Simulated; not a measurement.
# KSnSb: electron bands

KSnSb in the hexagonal space group P6₃mc, with a = 4.350 Å and c = 13.141 Å. The bands below were calculated with the LDA functional and spin–orbit coupling (a plane-wave cutoff of 420 eV and 6 × 6 × 2 k-points). Dots are the computed points. Zero is the top of the valence band.

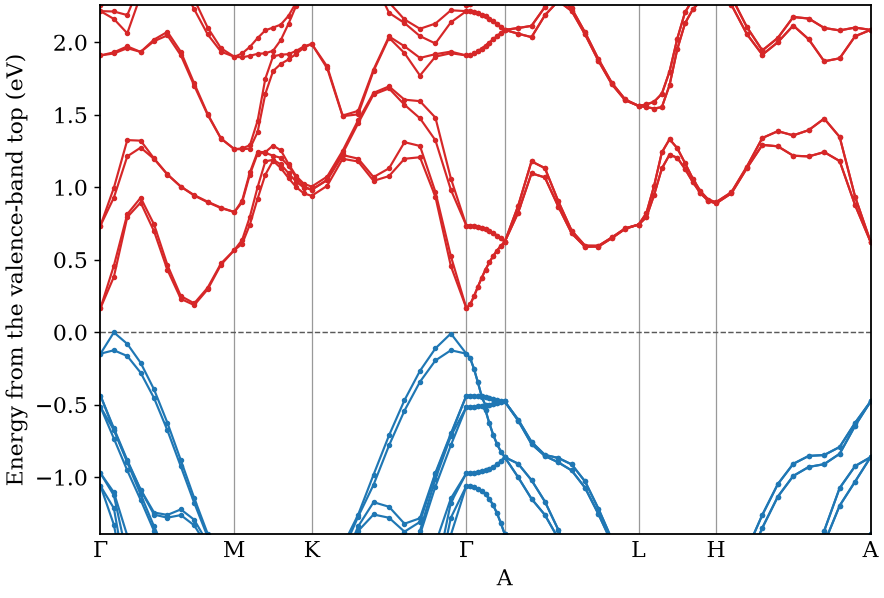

## Questions

1. Where on the path does the valence band peak?
2. Where does the lowest empty state lie?
3. Is the gap on this path direct, and how large is it?

## Answers

1. Between Γ and M (about 10 % of the way from Γ). Another maximum, between Γ and K (about 10 % of the way from Γ), lies only 8 meV lower.
2. At Γ.
3. Indirect, 0.17 eV; the smallest vertical gap is 0.31 eV.

LDA as a rule gives too small a gap, so the measured one is probably larger.

Cost of the run (SCF and bands, LDA, spin-orbit, KSnSb, 6 atoms, k-mesh 6×6×2, cutoff 420 eV): 16 s of wall time on 1 × NVIDIA H100 80GB HBM3 (shared by up to 6 runs) with 2 threads of AMD EPYC 7R13 (Zen 3), shared host.
